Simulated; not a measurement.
# Re: candidate structures, part 2 of 4

2 trial structures of Re are relaxed, then compared.

DFT PBEsol, scalar-relativistic, plane waves, PAW. The steps go on from the part before.

### Step 4. Relaxing cell and atoms (candidate A)

File input.yaml:

```yaml
crystal:
  lattice:
    - [1.3772057508, 0.795130111, 6.6503273236]
    - [-1.3772057508, 0.795130111, 6.6503273236]
    - [0.0, -1.5902602219, 6.6503273236]
  atoms:
    - { symbol: Re, position: [0.0, 0.0, 0.0] }
    - { symbol: Re, position: [0.2221697668, 0.2221697668, 0.2221697668] }
    - { symbol: Re, position: [0.7778302332, 0.7778302332, 0.7778302332] }
basis:
  ecutwfc: 420
kpoints:
  mp_grid: { grid: [21, 21, 21] }
hamiltonian:
  xc: pbesol
scf:
  occupations: { method: gaussian, width: 0.1 }
output:
  forces: true
  stress: true
  eigenvalues: true
relax:
  adjacent_minimum: "off"
  f_tol: 0.01
  max_steps: 80
  cell: { stress_tol: 0.05 }
```

The program printed:

```text
Warning: RAYON_NUM_THREADS=1 ignored (pool sized by the plan → 1); use --threads N
basis.fft_grid_basis auto: the FFT boxes are laid along the combinations [[1, 0, -1], [0, 1, -1], [0, 0, 1]] of the cell's own vectors, 2.754, 2.754 and 6.838 Å long. The dense box has 20×20×48 points. Along the cell's own vectors, as sized, it would have 48×48×48, 5.76 times as many. Of the 12 symmetry operations that the crystal satisfies within crystal.symmetry.tolerance (time reversal apart; of a slab, those that keep its plane) the dense box along the cell's own vectors carries 12, and the one as laid loses 8 of those. basis.fft_grid_basis: typed keeps the cell's own vectors: state it where this run's energies or levels are differenced outside the engine with another run's, or held beside a run that keeps those vectors.
Engine: dft, x86_64-unknown-linux-gnu
Pseudopotentials: kind: paw
Pseudopotential: Re, paw, valence charge 15, recommended cutoff 420 eV (normal), Re.paw
Functional definition: PBEsol
  exchange = pbesol_x
  correlation = pbesol_c
Crystal: 3 atoms, lattice volume = 43.695 Å³
Basis set: ecut = 420 eV, 863 PW (Γ), FFT grids on a1−a3, a2−a3, a3, exchange–correlation on 40×40×96 points (8 copies of the dense FFT grid, shifted against one another)
Bands: 27, of which v1, the nominal top of the filled ones, is band 23 counted from 1 (22 counted from 0)
Symmetry: 12 space group operations
Space group: R-3m (ITA 166), of the structure as read, at distance tolerance 3.5e-5 Å
k-points: 891 of 9261
Non-local potential: Re, projectors of the file, l = 0: 3, l = 1: 2, l = 2: 2, l = 3: 1
PAW form: soft (Blöchl's): semilocal exchange-correlation on the pseudo side does not see the compensation charge
PAW frozen core: Re, regenerated for the run's functional, and the local potential with it (the file was generated under x = pbe(κ = 0.804, μ = 0.2195149727645171), c = pbe(β = 0.06672455060314922))
PAW one-centre angular grid: Re, 590 points (default); XC on 64 Gauss nodes
Initial density: superposition of atomic densities (neutral atoms: chi_scale 0, normalization atom), corrected by the library's trained network
Initial wavefunctions: pseudopotential atomic-orbital guess
Functional: x = pbesol(κ = 0.804, μ = 0.12345679012345678), c = pbesol(β = 0.046)
SCF iter   1: F=—  HF=-32211.712355 eV  |F-HF|=—  |Δ(HF+E_count)|=         —  Δρ=7.75e-3  dr2=7.96e-3  ethr=1.77e-3  ⟨swp⟩=5.1  Hψ=92187  notcnv=0
preconditioner: auto → Kerker (q_TF=auto, 2.742 Å⁻¹)  [metal: Δε(μ)=0.004 eV  Ē_g=5.588 eV  σ=0.100 eV  W_gap=0.03  n_scr=16 (ndim 8)  ℏωp=25.7 eV  f_vac=0.000  D(μ)=2.33/eV (n_scr^D=30)]
SCF iter   2: F=—  HF=-32211.714231 eV  |F-HF|=—  |Δ(HF+E_count)|=   1.88e-3  Δρ=4.46e-3  dr2=2.91e-3  ethr=1.77e-5  ⟨swp⟩=1.7  Hψ=34491  notcnv=0  defer=2
SCF iter   3: F=—  HF=-32211.714776 eV  |F-HF|=—  |Δ(HF+E_count)|=   5.45e-4  Δρ=3.15e-4  dr2=3.11e-5  ethr=6.47e-6  ⟨swp⟩=2.1  Hψ=33094  notcnv=0  defer=2
SCF iter   4: F=—  HF=-32211.714774 eV  |F-HF|=—  |Δ(HF+E_count)|=   1.97e-6  Δρ=5.16e-5  dr2=7.99e-7  ethr=6.91e-8  ⟨swp⟩=2.2  Hψ=40170  notcnv=0  defer=2
iter 5 did not close the SCF: its close was put off for the readings that it lacked (scf_convergence_deferred on its scf_iter line)
SCF iter   5: F=-32211.714774 eV  HF=-32211.714774 eV  |F-HF|=2.39e-8  |Δ(HF+E_count)|=   9.50e-8  Δρ=1.42e-5  dr2=5.78e-8  ethr=1.78e-9  ⟨swp⟩=2.0  Hψ=35471  notcnv=0  defer=2
SCF iter   6: F=-32211.714774 eV  HF=-32211.714774 eV  |F-HF|=3.27e-10  |Δ(HF+E_count)|=   6.22e-9  Δρ=1.53e-6  dr2=8.24e-10  ethr=1.28e-10  ⟨swp⟩=2.9  Hψ=81496  notcnv=0
SCF 1 converged in 6 iterations: F = -32211.714774 eV  dr2 = 8.24e-10
relax step   1: F+E_penalty+E_count = -32211.71477370 eV  Δ(F+E_penalty+E_count) = +0.000e0 eV  max|allowed force component| = 4.983e-3 eV/Å  Δτ_max = 0.0000 Å  P = -0.185 GPa  Ω = 43.695 Å³  (6 SCF iters, dr2 threshold 1.00e-7 eV, accepted)
Crystal: 3 atoms, lattice volume = 43.618 Å³
Initial density: handed on by an earlier stage of this run
Initial wavefunctions: those handed on with the density
iter 1 solved again at ethr=7.12e-8 eV; its pass at ethr=3.10e-3 eV (dr2=3.20e-5 eV) is discarded
SCF iter   1: F=—  HF=-32211.714746 eV  |F-HF|=—  |Δ(HF+E_count)|=         —  Δρ=3.88e-4  dr2=5.17e-5  ethr=7.12e-8  ⟨swp⟩=3.0  Hψ=125853  notcnv=0
preconditioner: auto → Kerker (q_TF=auto, 2.743 Å⁻¹)  [metal: Δε(μ)=0.001 eV  Ē_g=5.602 eV  σ=0.100 eV  W_gap=0.01  n_scr=16 (ndim 8)  ℏωp=25.8 eV  f_vac=0.000  D(μ)=2.32/eV (n_scr^D=30)]
SCF iter   2: F=—  HF=-32211.714737 eV  |F-HF|=—  |Δ(HF+E_count)|=   9.19e-6  Δρ=2.17e-4  dr2=1.74e-5  ethr=7.12e-8  ⟨swp⟩=1.1  Hψ=24164  notcnv=0
iter 3 did not close the SCF: its close was put off for the readings that it lacked (scf_convergence_deferred on its scf_iter line)
SCF iter   3: F=-32211.714730 eV  HF=-32211.714730 eV  |F-HF|=6.03e-8  |Δ(HF+E_count)|=   6.20e-6  Δρ=2.49e-5  dr2=1.54e-7  ethr=3.87e-8  ⟨swp⟩=2.1  Hψ=32791  notcnv=0
iter 4 did not close the SCF: its close was put off for the readings that it lacked (scf_convergence_deferred on its scf_iter line)
SCF iter   4: F=-32211.714730 eV  HF=-32211.714730 eV  |F-HF|=5.06e-10  |Δ(HF+E_count)|=   3.62e-8  Δρ=2.55e-6  dr2=1.51e-9  ethr=3.43e-10  ⟨swp⟩=2.4  Hψ=38642  notcnv=0
iter 5 did not close the SCF: its close was put off for the readings that it lacked (scf_convergence_deferred on its scf_iter line)
SCF iter   5: F=-32211.714730 eV  HF=-32211.714730 eV  |F-HF|=2.18e-11  |Δ(HF+E_count)|=  4.37e-11  Δρ=4.63e-7  dr2=7.76e-11  ethr=3.36e-12  ⟨swp⟩=2.6  Hψ=40872  notcnv=0
SCF iter   6: F=-32211.714730 eV  HF=-32211.714730 eV  |F-HF|=1.09e-11  |Δ(HF+E_count)|=  7.28e-12  Δρ=8.01e-8  dr2=3.17e-12  ethr=1.00e-12  ⟨swp⟩=1.0  Hψ=51914  notcnv=0
SCF 2 converged in 6 iterations: F = -32211.714730 eV  dr2 = 3.17e-12
relax step   2: F+E_penalty+E_count = -32211.71473034 eV  Δ(F+E_penalty+E_count) = +4.336e-5 eV  max|allowed force component| = 2.158e-3 eV/Å  Δτ_max = 0.0004 Å  P = +0.497 GPa  Ω = 43.618 Å³  energy of the carried Pulay correction = +7.414e-5 eV  (6 SCF iters, dr2 threshold 2.99e-7 eV, rejected (line search))
Crystal: 3 atoms, lattice volume = 43.674 Å³
iter 1 solved again at ethr=2.18e-8 eV; its pass at ethr=3.10e-3 eV (dr2=9.83e-6 eV) is discarded
SCF iter   1: F=—  HF=-32211.714855 eV  |F-HF|=—  |Δ(HF+E_count)|=         —  Δρ=2.28e-4  dr2=1.67e-5  ethr=2.18e-8  ⟨swp⟩=3.0  Hψ=126962  notcnv=0
preconditioner: auto → Kerker (q_TF=auto, 2.742 Å⁻¹)  [metal: Δε(μ)=0.006 eV  Ē_g=5.593 eV  σ=0.100 eV  W_gap=0.03  n_scr=16 (ndim 8)  ℏωp=25.7 eV  f_vac=0.000  D(μ)=2.32/eV (n_scr^D=30)]
SCF iter   2: F=—  HF=-32211.714853 eV  |F-HF|=—  |Δ(HF+E_count)|=   1.86e-6  Δρ=1.28e-4  dr2=5.62e-6  ethr=2.18e-8  ⟨swp⟩=1.1  Hψ=24248  notcnv=0
SCF iter   3: F=—  HF=-32211.714852 eV  |F-HF|=—  |Δ(HF+E_count)|=   1.02e-6  Δρ=1.46e-5  dr2=4.68e-8  ethr=1.25e-8  ⟨swp⟩=2.1  Hψ=33401  notcnv=0
SCF iter   4: F=—  HF=-32211.714852 eV  |F-HF|=—  |Δ(HF+E_count)|=   7.12e-8  Δρ=1.49e-6  dr2=4.46e-10  ethr=1.04e-10  ⟨swp⟩=2.5  Hψ=41008  notcnv=0
iter 5 did not close the SCF: its close was put off for the readings that it lacked (scf_convergence_deferred on its scf_iter line)
SCF iter   5: F=-32211.714852 eV  HF=-32211.714852 eV  |F-HF|=7.28e-12  |Δ(HF+E_count)|=  2.18e-11  Δρ=2.62e-7  dr2=1.57e-11  ethr=1.00e-12  ⟨swp⟩=2.6  Hψ=42362  notcnv=0
SCF iter   6: F=-32211.714852 eV  HF=-32211.714852 eV  |F-HF|=3.64e-12  |Δ(HF+E_count)|=    0.00e0  Δρ=4.54e-8  dr2=7.53e-13  ethr=1.00e-12  ⟨swp⟩=4.0  Hψ=101316  notcnv=0
SCF 3 converged in 6 iterations: F = -32211.714852 eV  dr2 = 7.53e-13
relax step   3: F+E_penalty+E_count = -32211.71485230 eV  Δ(F+E_penalty+E_count) = -7.860e-5 eV  max|allowed force component| = 1.917e-3 eV/Å  Δτ_max = 0.0003 Å  P = +0.001 GPa  Ω = 43.674 Å³  energy of the carried Pulay correction = +2.052e-5 eV  (6 SCF iters, accepted)
Initial wavefunctions: pseudopotential atomic-orbital guess (no wavefunctions were taken with the density)
iter 1 solved again at ethr=2.17e-8 eV; its pass at ethr=3.10e-3 eV (dr2=9.75e-6 eV) is discarded
SCF iter   1: F=—  HF=-32211.714830 eV  |F-HF|=—  |Δ(HF+E_count)|=         —  Δρ=3.17e-6  dr2=5.52e-10  ethr=2.17e-8  ⟨swp⟩=3.9  Hψ=160635  notcnv=0
eigensolver tolerance schedule: the retry pair's looser diagonalisation over-reported the residual by 17679.59 of it (diagonalisation noise at 0.14 of the residual, at the tolerance the schedule requests for it); recorded, not acted on — ethr = c·dr2/N_el stays at c = 1.0e-1
preconditioner: auto → Kerker (q_TF=auto, 2.742 Å⁻¹)  [metal: Δε(μ)=0.005 eV  Ē_g=5.593 eV  σ=0.100 eV  W_gap=0.03  n_scr=16 (ndim 8)  ℏωp=25.7 eV  f_vac=0.000  D(μ)=2.32/eV (n_scr^D=30)]
SCF iter   2: F=—  HF=-32211.714833 eV  |F-HF|=—  |Δ(HF+E_count)|=   2.98e-6  Δρ=1.63e-6  dr2=1.46e-10  ethr=1.23e-12  ⟨swp⟩=2.9  Hψ=53830  notcnv=0
iter 3 did not close the SCF: its close was put off for the readings that it lacked (scf_convergence_deferred on its scf_iter line)
SCF iter   3: F=-32211.714833 eV  HF=-32211.714833 eV  |F-HF|=7.28e-12  |Δ(HF+E_count)|=  4.37e-11  Δρ=2.74e-7  dr2=4.82e-12  ethr=1.00e-12  ⟨swp⟩=1.0  Hψ=24057  notcnv=0
iter 4 did not close the SCF: its close was put off for the readings that it lacked (scf_convergence_deferred on its scf_iter line)
SCF iter   4: F=-32211.714833 eV  HF=-32211.714833 eV  |F-HF|=1.82e-11  |Δ(HF+E_count)|=  3.64e-12  Δρ=5.99e-8  dr2=7.36e-13  ethr=1.00e-12  ⟨swp⟩=1.0  Hψ=24057  notcnv=0
iter 5 did not close the SCF: its close was put off for the readings that it lacked (scf_convergence_deferred on its scf_iter line)
SCF iter   5: F=-32211.714833 eV  HF=-32211.714833 eV  |F-HF|=1.09e-11  |Δ(HF+E_count)|=  3.64e-12  Δρ=9.92e-9  dr2=3.30e-14  ethr=1.00e-12  ⟨swp⟩=1.0  Hψ=24057  notcnv=0
iter 6 did not close the SCF: its close was put off for the readings that it lacked (scf_convergence_deferred on its scf_iter line)
SCF iter   6: F=-32211.714833 eV  HF=-32211.714833 eV  |F-HF|=1.46e-11  |Δ(HF+E_count)|=  3.64e-12  Δρ=3.17e-9  dr2=3.30e-15  ethr=1.00e-12  ⟨swp⟩=1.0  Hψ=24057  notcnv=0
SCF iter   7: F=-32211.714833 eV  HF=-32211.714833 eV  |F-HF|=2.18e-11  |Δ(HF+E_count)|=  1.82e-11  Δρ=1.19e-9  dr2=5.05e-16  ethr=1.00e-12  ⟨swp⟩=2.0  Hψ=57913  notcnv=0
SCF 4 converged in 7 iterations: F = -32211.714833 eV  dr2 = 5.05e-16
relax step   4: F+E_penalty+E_count = -32211.71483311 eV  Δ(F+E_penalty+E_count) = +1.919e-5 eV  max|allowed force component| = 1.918e-3 eV/Å  Δτ_max = 0.0000 Å  P = +0.001 GPa  Ω = 43.674 Å³  stress off target by 1.56e-3 GPa  SCF on the basis re-selected at this cell (its energy is not comparable with the rows above)  (7 SCF iters)
basis re-selected at this cell: Δ(F+E_penalty+E_count) = +1.919e-5 eV, ΔP = -0.000 GPa vs the last step (what re-selecting the basis moved, of the pressure what is left beyond the Pulay correction that the steps carried, after the strain that the cell walked since its last selection, with what the two solves' SCF thresholds leave and, on support functions, any second-order correction that the steps lacked; it is no measure of the basis error at this ecutwfc). This SCF's stress stands 1.56e-3 GPa from its target on what of the cell is left free (relax.cell.stress_tol is 5.00e-2 GPa) and its largest allowed force component is 1.92e-3 eV/Å (relax.f_tol is 1.00e-2 eV/Å): within both
SCF converged after 7 iterations
Free energy (F): -32211.714833 eV
Harris-Foulkes:  -32211.714833 eV  (|F-HF|=2.18e-11)
Internal energy: -32211.703214 eV  (E = F + TS)
E sigma→0 (E₀):  -32211.709023 eV
Entropy (-TS):   -0.011620 eV (-3.873 meV/atom)
Fermi energy:    24.197806 eV
--- Per-component energies (eV) ---
  E_band       = -208.981681
  E_kinetic    = 1626.398064
  E_local      = -2252.922909  (includes V_loc(G=0)·N_el)
  E_nonlocal   = 152.379071
  E_hartree    = 807.768636
  E_xc         = -1204.847780
  E_vxc        = -913.551352  (∫ρ·V_xc dr)
  E_paw        = -25592.848571  (= ΣΔE_a)
  E_vpaw       = -436.821595  (= ΣTr[D̂ρ^β])
  E_aug_tail   = -0.000233  (compensation charges beyond the density's cutoff)
  E_ewald      = -5748.329276
  E_core_change = 0.699785  (= ΣΔE_core)
  E_smearing   = -0.011620  (= −TS)
  E_closure    = 0.000000  (closes the sum)
  Σ components = -32211.714833   (vs F -32211.714833, Δ=0.00e0)
--- Forces (eV/Å), atoms counted from 1 ---
  atom   1  Re     0.00000000    -0.00000000     0.00000000
  atom   2  Re    -0.00000000    -0.00000000    -0.00191760
  atom   3  Re     0.00000000     0.00000000     0.00191760
  max |Σ_I F_I| component: 4.63e-18 eV/Å
--- Stress (GPa, compression-positive) ---
        0.000565       0.000000       0.000000
        0.000000       0.000565      -0.000000
        0.000000      -0.000000       0.001560
  P = ⅓ Tr σ = 0.0009 GPa (0.009 kbar)
--- Band table (eV; the first three rows and the last of 891) ---
  k-point 0: bands = ["-55.6530", "-55.5474", "-55.5083", "-17.8899", "-17.8519", "-17.0801", "-17.0801", "-17.0038", "-17.0038", "-16.8852", "-16.8852", "-16.8696", "14.1617", "17.2496", "17.3061", "22.2010", "22.2010", "22.3761", "22.4243", "22.5701", "22.6110", "22.6110", "23.0169", "23.0169", "24.7597", "24.7597", "26.8462"]
  k-point 1: bands = ["-55.6508", "-55.5459", "-55.5069", "-17.8932", "-17.8414", "-17.0993", "-17.0860", "-17.0214", "-17.0097", "-16.9079", "-16.8885", "-16.8736", "14.2589", "17.3355", "17.4094", "21.9670", "22.1136", "22.2737", "22.2859", "22.4964", "22.6929", "22.8389", "23.0806", "23.1085", "24.6636", "24.6900", "26.8847"]
  k-point 2: bands = ["-55.6443", "-55.5416", "-55.5027", "-17.8954", "-17.8202", "-17.1549", "-17.1031", "-17.0707", "-17.0267", "-16.9735", "-16.8983", "-16.8850", "14.5439", "17.5837", "17.7052", "21.4441", "21.6728", "22.0425", "22.3424", "22.4841", "22.9356", "23.0817", "23.1641", "23.2551", "24.4440", "24.5306", "26.9710"]
  k-point 890: bands = ["-55.6401", "-55.5724", "-55.4911", "-18.1728", "-17.2478", "-17.2064", "-17.1167", "-17.1053", "-16.9712", "-16.9648", "-16.9239", "-16.9140", "15.4521", "15.5498", "17.5015", "21.7713", "21.8663", "22.1715", "22.3273", "22.5915", "22.6343", "22.8571", "22.9968", "24.4652", "25.2229", "25.3099", "25.9460"]
--- Relaxed structure (3 steps of the walk, 2 accepted, 1 SCFs on fresh bases) ---
  F+E_penalty+E_count = -32211.71483311 eV   max|allowed force component| = 1.918e-3 eV/Å   (the final SCF, on the basis selected at the relaxed cell)
  cell:  # Å, volume = 43.6736 Å³
    - [1.3765204438372025, 0.7947344488111062, 6.653696479166494]
    - [-1.3765204438372025, 0.7947344488111062, 6.653696479166494]
    - [2.9512520818775173e-34, -1.589468897572188, 6.653696479172469]
  atoms:
    - { symbol: Re, position: [9.057216448900568e-22, 9.057216448900645e-22, 9.057216449392064e-22] }
    - { symbol: Re, position: [0.22215684412429426, 0.22215684412429426, 0.22215684412429426] }
    - { symbol: Re, position: [0.7778431558757058, 0.7778431558757058, 0.7778431558757058] }
```

Run time: 6.4 min. Hardware: 1 thread of an x86-64 CPU, shared host; peak memory 1.1 GiB.

The steps of the relaxation:

| step | energy from step 1 (eV/cell) | largest force component (eV/Å) | pressure (GPa) | volume (Å³) |
| --- | --- | --- | --- | --- |
| 1 | 0.0000 | 0.0050 | -0.19 | 43.69 |
| 2 | 0.0000 | 0.0022 | 0.50 | 43.62 |
| 3 | -0.0001 | 0.0019 | 0.00 | 43.67 |
| 4 | -0.0001 | 0.0019 | 0.00 | 43.67 |

Step 1 is the start. Step 4 repeats the geometry before it on a plane-wave basis chosen anew for that cell, so its energy need not be comparable with the rows above.

Lengths and angles in the start's conventional setting:

|  | before | after | change |
| --- | --- | --- | --- |
| a (Å) | 2.754 | 2.753 | 0.0 % |
| b (Å) | 2.754 | 2.753 | 0.0 % |
| c (Å) | 19.951 | 19.961 | +0.1 % |
| volume (Å³/atom) | 14.56 | 14.56 | 0.0 % |
| shortest distance (Å) | 2.726 | 2.727 | 0.0 % |
| space group (0.01 Å) | R-3m | R-3m | same |

The run keeps the 12 symmetry operations of the start, so it could not have lowered the symmetry.

### Step 5. Candidate B: structure listed in a database for this formula (Fm-3m, No. 225)

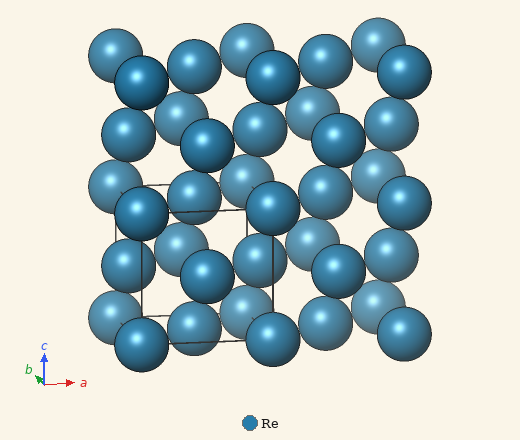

The start of candidate B, seen slightly off an axis (rhenium blue); 2×1×2 cells, with atoms on the faces drawn twice.

```
Re
1.0
     0.00000    1.95159    1.95159
     1.95159    0.00000    1.95159
     1.95159    1.95159    0.00000
Re
1
Direct
  0.00000 0.00000 0.00000
```

### Step 6. Probe: one point at the start (candidate B)

File input.yaml:

```yaml
crystal:
  lattice:
    - [0.0, 1.9515918829, 1.9515918829]
    - [1.9515918829, 0.0, 1.9515918829]
    - [1.9515918829, 1.9515918829, 0.0]
  atoms:
    - { symbol: Re, position: [0.0, 0.0, 0.0] }
basis:
  ecutwfc: 420
kpoints:
  mp_grid: { grid: [8, 8, 8] }
hamiltonian:
  xc: pbesol
scf:
  occupations: { method: gaussian, width: 0.1 }
  lower_state_search: "off"
output:
  forces: true
  stress: true
  eigenvalues: true
```

The program printed, shortened:

```text
Warning: RAYON_NUM_THREADS=1 ignored (pool sized by the plan → 1); use --threads N
[...]
Pseudopotentials: kind: paw
Pseudopotential: Re, paw, valence charge 15, recommended cutoff 420 eV (normal), Re.paw
Functional definition: PBEsol
[...]
Crystal: 1 atoms, lattice volume = 14.866 Å³
Basis set: ecut = 420 eV, 283 PW (Γ), exchange–correlation on 40×40×40 points (8 copies of the dense FFT grid, shifted against one another)
[...]
--- Forces (eV/Å), atoms counted from 1 ---
  atom   1  Re    -0.00000000    -0.00000000    -0.00000000
[...]
--- Stress (GPa, compression-positive) ---
       -7.221252       0.000000       0.000000
        0.000000      -7.221252       0.000000
        0.000000      -0.000000      -7.221252
  P = ⅓ Tr σ = -7.2213 GPa (-72.213 kbar)
--- Band table (eV; the first three rows and the last of 29) ---
  k-point 0: bands = ["-56.2077", "-17.4950", "-17.4950", "-17.4950", "13.7164", "21.9150", "21.9150", "21.9150", "25.0801", "25.0801", "36.8013", "42.3162"]
[...]
```

It took 1.2 s on 1 thread of an x86-64 CPU, shared host; peak memory 0.32 GiB.

Read-out: pressure -7.2 GPa, largest force 0.00 eV/Å, gap on this mesh none (metal). Stress or forces are large, so a loose relaxation on a coarse mesh comes first.

[end of part 2 of 4]
